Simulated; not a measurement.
# A point defect in WS2: what the electrons do

Supercell: a = 9.54 Å, b = 9.54 Å, c = 12.50 Å, α = 90.00°, β = 90.00°, γ = 120.00°.

Method: DFT PBE, scalar-relativistic, plane waves, PAW.

Core electrons are frozen (PAW), so the maps are meaningful between the atoms, not at the nuclei.

### 1. The defect

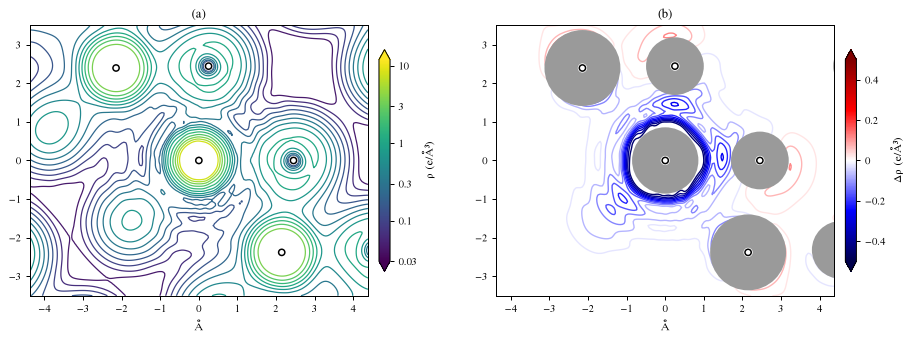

A point defect in WS2, in a 54-site supercell (relaxed): (a) valence pseudo-density and (b) its difference from the perfect crystal, on a plane through the defect site (centre) and two of its neighbours; periodic copies of the defect may show near the edges. Circles mark nuclei; grey discs cover the cores in (b).

Host space group P6_3/mmc; k mesh 3×3×1, Gaussian smearing of 0.05 eV; spin-polarised. The defect started at one place with small seeded moments; other sites and spin states weren't tried.

> Which defect is it: interstitial Li, a sulfur vacancy or Cu on a tungsten site?

Cu on a tungsten site: the site holds an atom whose density differs from that of its host twins. Counted by group (filled d shells left out), the cell holds 5 valence electrons fewer than the perfect one.

### 2. Spin

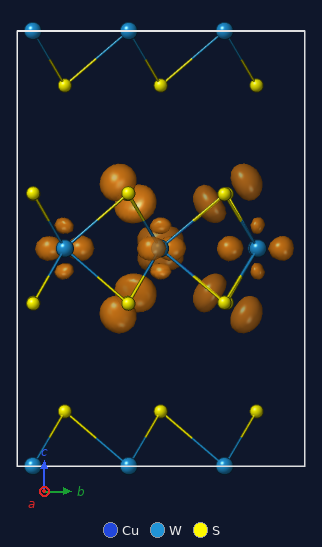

Cu on a tungsten site in WS2 (54-site supercell, relaxed). Spin density (up less down): orange surfaces at +0.04, none at −0.04 e/Å³, in the supercell (defect at the centre) seen along the a axis.

> How large is the moment, and where does it sit?

The supercell carries 2.6 μB, not a whole number, so levels are partly filled under the smearing. The unpaired spin is localised: about 95 % of it stands above the even share that like atoms far from the site hold, and about 55 % lies on the seven atoms within 2.5 Å of the site, out of 54. The largest shares are on the Cu atom at the site (15 %) and six S atoms 2.5 Å from the site (40 % together). Shares are sums over atomic cells sized by the Bader volumes, so neighbours' cells catch the tails of the central atom's orbitals, and their own moments can be near zero or opposite. The cell has no gap at its Fermi level, so the moment rests on partly filled levels; PBE's spreading of carriers and the small cell can cause this, and an isolated defect may keep a whole moment.

### 3. Changing the charge

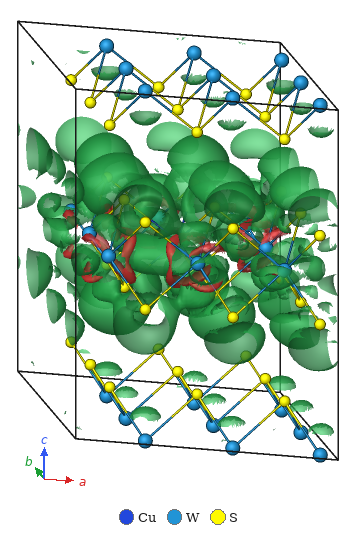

Cu on a tungsten site in WS2 (54-site supercell, charge −1 at the neutral defect's positions). Change of density from the neutral defect, for each electron added, positive where density is gained: green surfaces at +0.002 and red ones at −0.002 1/Å³, in the supercell (defect at the centre) seen slightly off an axis (the regions close to the nuclei are left out). Cores are masked to 0.9 Å (Cu), 1.0 Å (W) and 0.7 Å (S).

Host space group P6_3/mmc; k mesh 3×3×1, Gaussian smearing of 0.05 eV; spin-polarised; the charge is compensated by a uniform background, with no correction for the cell's size. The defect started at one place with small seeded moments; other sites and spin states weren't tried.

> Where does the charge come from or go?

The map is the change of the whole density, so it holds the host's screening as well as the carrier: about 40 % of it stands above the even share that like atoms far from the site hold, and about 25 % lies on the seven atoms within 2.5 Å of the site, out of 54.
- Shares are sums over atomic cells sized by the Bader volumes.
- The moment goes from 2.6 to 1.8 μB; a value that isn't whole means levels partly filled under the smearing.
- The neutral cell has no gap at its Fermi level: its highest electrons sit in a partly filled band, so moments needn't be whole; PBE's narrow gaps, its spreading of carriers and the small cell can add to this.

Run times: 4 timed runs behind this (inputs of 54 atoms) needed 6.6 s to 4.1 min of wall time each, on 8 threads of Intel Xeon Platinum 8259CL (Skylake/Cascade Lake). Launch command: `dft run input.yaml --threads 8 --pin off --max-ram 16384MiB --backend cpu --events-out ev --progress --plain --runs-dir out`. The machines were shared, so the times are rough. The program was a development build.
